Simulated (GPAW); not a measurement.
# KNbF3 (model structure): what the settings do to the optical spectrum

Settings are changed, step by step, from a base run on KNbF3 (model structure). The cell was made here by substitution or stacking, whether or not such a phase is known. It was built so: All Na replaced by K and V replaced by Nb in the Pm-3m structure of NaVF3. The cell given below was relaxed beforehand with the unnamed code.

Calculated with GPAW 26.7.0; DFT, PBE, plane-wave PAW (GPAW data sets), scalar-relativistic, RPA, optical limit.

**1. The starting structure**

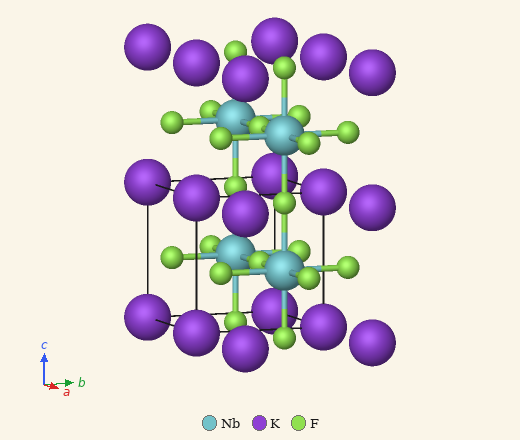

The cell as given, slightly off an axis (niobium teal, potassium purple, fluorine green). 2×1×2 cells are drawn. Some periodic images of atoms are drawn too.

Structure file:

```cif
data_structure
_symmetry_space_group_name_H-M 'P 1'
_symmetry_Int_Tables_number 1
_cell_length_a 4.3381
_cell_length_b 4.3381
_cell_length_c 4.3381
_cell_angle_alpha 90.000
_cell_angle_beta 90.000
_cell_angle_gamma 90.000
_cell_volume 81.64
loop_
_atom_site_label
_atom_site_type_symbol
_atom_site_fract_x
_atom_site_fract_y
_atom_site_fract_z
_atom_site_occupancy
Nb1 Nb 0.50000 0.50000 0.50000 1
K2 K 0.00000 0.00000 0.00000 1
F3 F 0.50000 0.50000 0.00000 1
F4 F 0.50000 0.00000 0.50000 1
F5 F 0.00000 0.50000 0.50000 1
```

**2. Bands for the response**

At the fixed density, many empty bands are solved on the mesh of the response, since the spectrum sums over them.

This step: DFT, PBE, plane-wave PAW (GPAW data sets), scalar-relativistic, bands at fixed density (GPAW 26.7.0).

nscf.py

```python
from ase.dft.bandgap import bandgap
from gpaw import GPAW, FermiDirac

calc = GPAW('gs.gpw').fixed_density(kpts={'size': (8, 8, 8), 'gamma': True}, nbands=47, convergence={'bands': 41},
                                    occupations=FermiDirac(0.05), txt='nscf.txt')
print('gap (eV)', bandgap(calc, output=None)[0])
print('direct gap (eV)', bandgap(calc, direct=True, output=None)[0])
calc.write('full.gpw', mode='all')
```

Run with:

```console
> OMP_NUM_THREADS=1 python nscf.py
```

What it wrote:

```text
Diagonalizing LCAO Hamiltonian
Converting LCAO to pw mode
convergence criteria:
- Maximum integral of absolute [eigenst]ate change: 4e-08 eV^2 / valence electron
maximum number of iterations: 150

SCF iterations
|iter     |      energy | eigst |  dens |
|iter:   1||             | +2.87 |       |
|iter:   2||             | +1.70 |       |
|iter:   3||             | +0.79 |       |
[...]
|iter:  10||             | -6.14 |       |
|iter:  11||             | -6.99 |       |
|iter:  12||             | -7.67c|       |
SCF steps: 12
  __  _  _
 | _ |_)|_||  |
 |__||  | ||/\| - 26.7.0

Versions:
  Python: 3.12.14
  ASE:    3.29.0
  Numpy:  2.5.5
  Scipy:  1.18.1
  Libxc:  7.0.0

Input parameters:
  mode=PW(ecut=500.0),
  convergence={'bands': 41},
  gpts=array([24, 24, 24]),
  kpts=MonkhorstPack(size=(8, 8, 8), gamma=True),
  maxiter=150,
  nbands=47,
  occupations=Occupations(name='fermi-dirac', width=0.05, fixmagmom=False),
  parallel={},
  xc=XC(name='PBE')

--- standard output ---
gap (eV) 0.0
direct gap (eV) 0.0
```

The job ended after 56 s (1 thread of Arm Neoverse V2, shared host; peak memory 0.24 GiB).

**3. Dielectric function, RPA**

Local fields let the induced charge screen the field inside the cell, which as a rule lowers ε, most along directions where the density is uneven.

This step: DFT, PBE, plane-wave PAW (GPAW data sets), scalar-relativistic, RPA, optical limit (GPAW 26.7.0).

df.py

```python
from gpaw.response.df import DielectricFunction

df = DielectricFunction('full.gpw', frequencies={'type': 'nonlinear', 'domega0': 0.03, 'omega2': 8},
                        ecut=50,
                        eta=0.2,
                        nbands=41,
                        rate=0.05,
                        txt='df.txt')
for direction in ['x']:
    df.get_dielectric_function(xc='RPA', direction=direction, filename=f'df_{direction}.csv')
```

Run with:

```console
> OMP_NUM_THREADS=1 python df.py
```

What it wrote:

```text
Using integrator: PointIntegrator
NonLinearFrequencyDescriptor(from 0.000 to 72.254 eV, 509 points)
Nonperiodic BCs:  [False False False]
Using integrator: PointIntegrator
NonLinearFrequencyDescriptor(from 0.000 to 72.254 eV, 509 points)
Nonperiodic BCs:  [False False False]
Using integrator: PointIntegrator

Calculating chi0 body with:
    Ground state adapter containing:
    Number of spins: 1
    Number of kpoints: 512
    Number of irreducible kpoints: 35
    Number of completely occupied states: 20
    Number of partially occupied states: 24

[...]
Integral kind: spectral function wings

Calculating drude chi0 with:
    Number of frequency points:509
    Plasma frequency decay rate: 0.05 eV

    Ground state adapter containing:
    Number of spins: 1
    Number of kpoints: 512
    Number of irreducible kpoints: 35
    Number of completely occupied states: 20
    Number of partially occupied states: 24

Symmetries of q_c:
    Direct symmetries (Uq -> q): 48
    Indirect symmetries (TUq -> q): 0
In total 48 allowed symmetries.

35 groups of equivalent kpoints. 93.1640625% reduction.

Integral kind: intraband
Plasma frequency:
[[3.88+0.j 0.  -0.j 0.  +0.j]
 [0.  -0.j 3.88+0.j 0.  +0.j]
 [0.  +0.j 0.  +0.j 3.88+0.j]]
```

The job ended after 14 s (1 thread; peak memory 0.44 GiB).

This step gave:

| Property | Result |
| --- | --- |
| centre of weight of the strongest loss peak in the window | 2.692 eV |

The Im ε, E ∥ x has structure finer than the step of the table below, so its rows give means over 1 eV, whole bins alone (the curve runs from 0.305 to 15.5 eV). Peaks (eV: height): 5.4: 1.22, 10.2: 2.92.

Sum at mesh points, not converged in k. Table of Im ε, E ∥ x by photon energy; means over each step:

| photon energy (eV) | Im ε, E ∥ x |
| --- | --- |
| 1 | 3.86 |
| 2 | 0.501 |
| 3 | 0.169 |
| 4 | 0.262 |
| 5 | 0.884 |
| 6 | 0.640 |
| 7 | 0.333 |
| 8 | 1.13 |
| 9 | 1.76 |
| 10 | 2.62 |
| 11 | 1.67 |
| 12 | 1.29 |
| 13 | 0.906 |
| 14 | 0.832 |
| 15 | 0.807 |

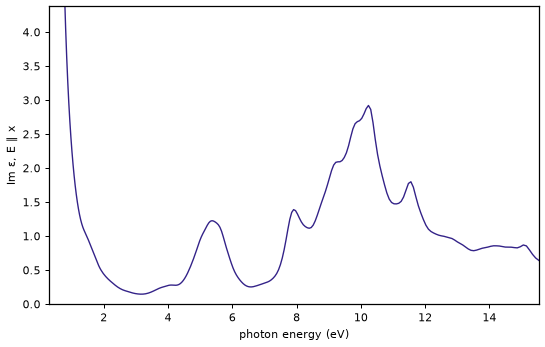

Im ε, E ∥ x against photon energy.

**4. Tetrahedron sum**

Another way to do the sum over the zone.

df.py, as its differences from that of step 3:

```diff
@@ -6,2 +6,3 @@
                         nbands=41,
+                        integrationmode='tetrahedron integration',
                         rate=0.05,
```

Run with:

```console
> OMP_NUM_THREADS=1 python df.py
```

What it wrote:

```text
Using integrator: TetrahedronIntegrator
NonLinearFrequencyDescriptor(from 0.000 to 72.254 eV, 509 points)
Nonperiodic BCs:  [False False False]
Using integrator: TetrahedronIntegrator
NonLinearFrequencyDescriptor(from 0.000 to 72.254 eV, 509 points)
Nonperiodic BCs:  [False False False]
Using integrator: TetrahedronIntegrator

Calculating chi0 body with:
    Ground state adapter containing:
    Number of spins: 1
    Number of kpoints: 512
    Number of irreducible kpoints: 35
    Number of completely occupied states: 20
    Number of partially occupied states: 24

[...]
In total 48 allowed symmetries.

35 groups of equivalent kpoints. 93.1640625% reduction.

Calculating drude chi0 with:
    Number of frequency points:509
    Plasma frequency decay rate: 0.05 eV

    Ground state adapter containing:
    Number of spins: 1
    Number of kpoints: 512
    Number of irreducible kpoints: 35
    Number of completely occupied states: 20
    Number of partially occupied states: 24

Symmetries of q_c:
    Direct symmetries (Uq -> q): 48
    Indirect symmetries (TUq -> q): 0
In total 48 allowed symmetries.

35 groups of equivalent kpoints. 93.1640625% reduction.

Plasma frequency:
[[3.76+0.j 0.  +0.j 0.  +0.j]
 [0.  +0.j 3.76+0.j 0.  +0.j]
 [0.  +0.j 0.  +0.j 3.76+0.j]]
```

The job ended after 16 s (1 thread; peak memory 0.45 GiB).

Numbers from this step:

* centre of weight of the strongest loss peak in the window: 4.084 eV

The tetrahedron sum gives smoother curves; where it departs from the point sum, at least one of the two isn't converged on this mesh.

The Im ε has structure finer than the step of the table below, so its rows give means over 1 eV, whole bins alone (the curve runs from 0.305 to 15.5 eV). Peaks (eV: height): base run 5.4: 1.22, 10.2: 2.92.

The runs together. The Im ε by photon energy; means over each step:

| photon energy (eV) | base run | tetrahedron sum |
| --- | --- | --- |
| 1 | 3.86 | 23.9 |
| 2 | 0.501 | 2.08 |
| 3 | 0.169 | 0.611 |
| 4 | 0.262 | 0.453 |
| 5 | 0.884 | 0.981 |
| 6 | 0.640 | 0.682 |
| 7 | 0.333 | 0.380 |
| 8 | 1.13 | 1.12 |
| 9 | 1.76 | 1.71 |
| 10 | 2.62 | 2.55 |
| 11 | 1.67 | 1.82 |
| 12 | 1.29 | 1.30 |
| 13 | 0.906 | 0.910 |
| 14 | 0.832 | 0.866 |
| 15 | 0.807 | 0.805 |

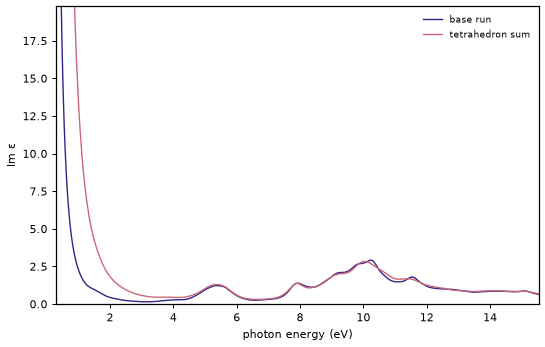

Im ε against photon energy.

The centre of weight of the strongest loss peak goes from 2.69 to 4.08 eV, at about the same cost with the bands' step included (this step alone took 16 s, against 14 s).

**5. Local-field cutoff, 20 eV**

Local fields come from the short-wavelength part of the response; the cutoff sets how many plane waves describe it.

df.py

```python
from gpaw.response.df import DielectricFunction

df = DielectricFunction('full.gpw', frequencies={'type': 'nonlinear', 'domega0': 0.03, 'omega2': 8},
                        ecut=20,
                        eta=0.2,
                        nbands=41,
                        rate=0.05,
                        txt='df.txt')
for direction in ['x']:
    df.get_dielectric_function(xc='RPA', direction=direction, filename=f'df_{direction}.csv')
```

Run with:

```console
> OMP_NUM_THREADS=1 python df.py
```

What it wrote:

```text
Using integrator: PointIntegrator
NonLinearFrequencyDescriptor(from 0.000 to 72.254 eV, 509 points)
Nonperiodic BCs:  [False False False]
Using integrator: PointIntegrator
NonLinearFrequencyDescriptor(from 0.000 to 72.254 eV, 509 points)
Nonperiodic BCs:  [False False False]
Using integrator: PointIntegrator

Calculating chi0 body with:
    Ground state adapter containing:
    Number of spins: 1
    Number of kpoints: 512
    Number of irreducible kpoints: 35
    Number of completely occupied states: 20
    Number of partially occupied states: 24

[...]
Integral kind: spectral function wings

Calculating drude chi0 with:
    Number of frequency points:509
    Plasma frequency decay rate: 0.05 eV

    Ground state adapter containing:
    Number of spins: 1
    Number of kpoints: 512
    Number of irreducible kpoints: 35
    Number of completely occupied states: 20
    Number of partially occupied states: 24

Symmetries of q_c:
    Direct symmetries (Uq -> q): 48
    Indirect symmetries (TUq -> q): 0
In total 48 allowed symmetries.

35 groups of equivalent kpoints. 93.1640625% reduction.

Integral kind: intraband
Plasma frequency:
[[3.88+0.j 0.  -0.j 0.  +0.j]
 [0.  -0.j 3.88+0.j 0.  +0.j]
 [0.  +0.j 0.  +0.j 3.88+0.j]]
```

It took 12 s on 1 thread; peak memory 0.28 GiB.

Read-outs, printed or worked out from the files:

* centre of weight of the strongest loss peak in the window: 2.654 eV

The local-field cutoff is low, so local fields may not be converged.

The Im ε has structure finer than the step of the table below, so its rows give means over 1 eV, whole bins alone (the curve runs from 0.305 to 15.5 eV). Peaks (eV: height): base run 5.4: 1.22, 10.2: 2.92; local-field cutoff, 20 eV 5.4: 1.27, 10.2: 3.03, 11.6: 1.92.

The runs together. Table of Im ε by photon energy; means over each step:

| photon energy (eV) | base run | local-field cutoff, 20 eV |
| --- | --- | --- |
| 1 | 3.86 | 3.86 |
| 2 | 0.501 | 0.506 |
| 3 | 0.169 | 0.172 |
| 4 | 0.262 | 0.273 |
| 5 | 0.884 | 0.930 |
| 6 | 0.640 | 0.649 |
| 7 | 0.333 | 0.355 |
| 8 | 1.13 | 1.22 |
| 9 | 1.76 | 1.87 |
| 10 | 2.62 | 2.74 |
| 11 | 1.67 | 1.76 |
| 12 | 1.29 | 1.37 |
| 13 | 0.906 | 0.976 |
| 14 | 0.832 | 0.883 |
| 15 | 0.807 | 0.859 |

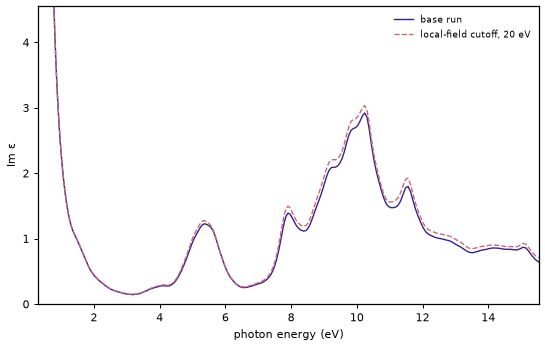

Im ε against photon energy.

The centre of weight of the strongest loss peak goes from 2.69 to 2.65 eV, at about the same cost with the bands' step included (this step alone took 12 s, against 14 s).

**6. One more variant**

In this try the input is made faulty on purpose, to show what that does.

df.py, as its differences from that of step 5:

```diff
@@ -3,4 +3,4 @@
 df = DielectricFunction('full.gpw', frequencies={'type': 'nonlinear', 'domega0': 0.03, 'omega2': 8},
-                        ecut=20,
-                        eta=0.2,
+                        ecut=50,
+                        eta=2.0,
                         nbands=41,
```

Run with:

```console
> OMP_NUM_THREADS=1 python df.py
```

What it wrote:

```text
Using integrator: PointIntegrator
NonLinearFrequencyDescriptor(from 0.000 to 72.254 eV, 509 points)
Nonperiodic BCs:  [False False False]
Using integrator: PointIntegrator
NonLinearFrequencyDescriptor(from 0.000 to 72.254 eV, 509 points)
Nonperiodic BCs:  [False False False]
Using integrator: PointIntegrator

Calculating chi0 body with:
    Ground state adapter containing:
    Number of spins: 1
    Number of kpoints: 512
    Number of irreducible kpoints: 35
    Number of completely occupied states: 20
    Number of partially occupied states: 24

    Linear response parametrization:
    q_c: [0.0, 0.0, 0.0]
    Number of frequency points: 509
    Planewave cutoff: 50.0
    Number of bands: 41
    Number of planewaves: 81
    Broadening (eta): 2.0

Integrating chi0 body.

Symmetries of q_c:
    Direct symmetries (Uq -> q): 48
    Indirect symmetries (TUq -> q): 0
In total 48 allowed symmetries.

35 groups of equivalent kpoints. 93.1640625% reduction.

Integral kind: spectral function

Calculating chi0 optical extensions with:
    Ground state adapter containing:
    Number of spins: 1
    Number of kpoints: 512
    Number of irreducible kpoints: 35
    Number of completely occupied states: 20
    Number of partially occupied states: 24

    Linear response parametrization:
    Number of frequency points: 509
    Planewave cutoff: 50.0
    Number of bands: 41
    Number of planewaves: 81
    Broadening (eta): 2.0
Integrating chi0 head and wings.

Symmetries of q_c:
    Direct symmetries (Uq -> q): 48
    Indirect symmetries (TUq -> q): 0
In total 48 allowed symmetries.

35 groups of equivalent kpoints. 93.1640625% reduction.

Integral kind: spectral function wings

Calculating drude chi0 with:
    Number of frequency points:509
    Plasma frequency decay rate: 0.05 eV

    Ground state adapter containing:
    Number of spins: 1
    Number of kpoints: 512
    Number of irreducible kpoints: 35
    Number of completely occupied states: 20
    Number of partially occupied states: 24

Symmetries of q_c:
    Direct symmetries (Uq -> q): 48
    Indirect symmetries (TUq -> q): 0
In total 48 allowed symmetries.

35 groups of equivalent kpoints. 93.1640625% reduction.

Integral kind: intraband
Plasma frequency:
[[3.88+0.j 0.  -0.j 0.  +0.j]
 [0.  -0.j 3.88+0.j 0.  +0.j]
 [0.  +0.j 0.  +0.j 3.88+0.j]]
```

Wall time 14 s (1 thread); peak memory 0.44 GiB.

The run finished. A setting was moved off its sound value on purpose, so it serves as a test and not as the result.

The fault put into the input: a broadening of electronvolts.

The cure is to go back to the base run's input.

The centre of weight of the strongest loss peak goes from 2.69 to 2.64 eV, at about the same cost with the bands' step included (this step alone took 14 s, against 14 s). The lines are 2 eV wide here and 0.2 eV there, which moves peaks by itself.

The Im ε has structure finer than the step of the table below, so its rows give means over 1 eV, whole bins alone (the curve runs from 0.305 to 15.5 eV). Peaks (eV: height): sound run 5.4: 1.22, 10.2: 2.92.

The runs together. Table of Im ε by photon energy; means over each step:

| photon energy (eV) | sound run | this run |
| --- | --- | --- |
| 1 | 3.86 | 3.00 |
| 2 | 0.501 | 0.586 |
| 3 | 0.169 | 0.429 |
| 4 | 0.262 | 0.459 |
| 5 | 0.884 | 0.554 |
| 6 | 0.640 | 0.644 |
| 7 | 0.333 | 0.762 |
| 8 | 1.13 | 0.957 |
| 9 | 1.76 | 1.17 |
| 10 | 2.62 | 1.28 |
| 11 | 1.67 | 1.24 |
| 12 | 1.29 | 1.10 |
| 13 | 0.906 | 0.955 |
| 14 | 0.832 | 0.851 |
| 15 | 0.807 | 0.778 |

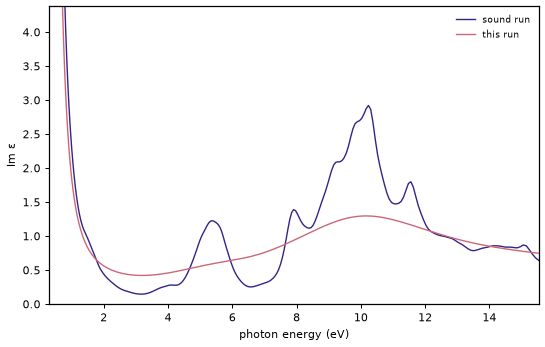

Im ε, plotted against photon energy.

**7. Fewer bands**

The geometry of step 3 again, with the band count changed.

How many empty bands does the window need?

df.py, as its differences from that of step 6:

```diff
@@ -4,4 +4,4 @@
                         ecut=50,
-                        eta=2.0,
-                        nbands=41,
+                        eta=0.2,
+                        nbands=28,
                         rate=0.05,
```

Run with:

```console
> OMP_NUM_THREADS=1 python df.py
```

What it wrote:

```text
Using integrator: PointIntegrator
NonLinearFrequencyDescriptor(from 0.000 to 60.499 eV, 489 points)
Nonperiodic BCs:  [False False False]
Using integrator: PointIntegrator
NonLinearFrequencyDescriptor(from 0.000 to 60.499 eV, 489 points)
Nonperiodic BCs:  [False False False]
Using integrator: PointIntegrator

Calculating chi0 body with:
    Ground state adapter containing:
    Number of spins: 1
    Number of kpoints: 512
    Number of irreducible kpoints: 35
    Number of completely occupied states: 20
    Number of partially occupied states: 24

[...]
Integral kind: spectral function wings

Calculating drude chi0 with:
    Number of frequency points:489
    Plasma frequency decay rate: 0.05 eV

    Ground state adapter containing:
    Number of spins: 1
    Number of kpoints: 512
    Number of irreducible kpoints: 35
    Number of completely occupied states: 20
    Number of partially occupied states: 24

Symmetries of q_c:
    Direct symmetries (Uq -> q): 48
    Indirect symmetries (TUq -> q): 0
In total 48 allowed symmetries.

35 groups of equivalent kpoints. 93.1640625% reduction.

Integral kind: intraband
Plasma frequency:
[[3.88+0.j 0.  -0.j 0.  +0.j]
 [0.  -0.j 3.88+0.j 0.  +0.j]
 [0.  +0.j 0.  +0.j 3.88+0.j]]
```

Elapsed: 8.8 s, on 1 thread; peak memory 0.43 GiB.

The runs together. Table of Im ε by photon energy; read off at these points:

| photon energy (eV) | base run | fewer bands |
| --- | --- | --- |
| 1.0 | 2.30 | 2.31 |
| 2.0 | 0.439 | 0.444 |
| 3.0 | 0.152 | 0.134 |
| 4.0 | 0.272 | 0.233 |
| 5.0 | 0.946 | 0.0545 |
| 5.4 | 1.22 | - |
| 6.0 | 0.558 | - |
| 7.0 | 0.307 | - |
| 8.0 | 1.35 | - |
| 9.0 | 1.82 | - |
| 10.0 | 2.72 | - |
| 10.2 | 2.90 | - |
| 11.0 | 1.48 | - |
| 11.6 | 1.75 | - |
| 12.0 | 1.18 | - |
| 13.0 | 0.914 | - |
| 14.0 | 0.843 | - |
| 15.0 | 0.853 | - |

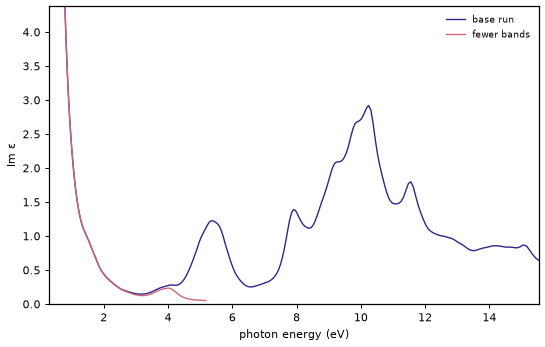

Im ε, plotted against photon energy.

**8. What came out**

```yaml
centre_of_weight_of_the_strongest_loss_peak_in_the_window_first_axis: 2.69 eV
```

What this shows: The centre of weight of the loss peak, missteps apart, moves most in “tetrahedron sum” (+52 %) and “local-field cutoff, 20 eV” (-1 %). The carriers' damping of 0.05 eV is typed, not computed; it shapes the response at the lowest energies. The run has no spin polarisation; magnetic order or correlation, untested here, could change the spectrum. The curves end at 16 eV, about where the summed bands run out. In this version of GPAW the matrix elements of the optical limit are incomplete, which can lower ε − 1 by up to a tenth where first-row anions or d states rule, and shift it by more in d metals. GPAW's carrier term has the form −ωp²/(ω + i·rate)², which damps like twice the rate and fails at low energy, so the curves leave the lowest energies out. In the base run the sum runs over mesh points 0.18 Å⁻¹ apart with no interpolation, so peaks are partly noise of the mesh, and the Drude plasma energy, a sum over the Fermi surface, isn't converged.

[Machine, clock and banner lines and Python warnings are left out of the logs.]

[Logs are printed without paths, hosts, clocks, repeated set-up lines and the standing remarks that a program may print on its own settings, such as how far it seeks lower states.]

[Hosts, paths, dates, database ids (printed as entryN), source tags and the programs' standing remarks are cut or masked in the printed files.]
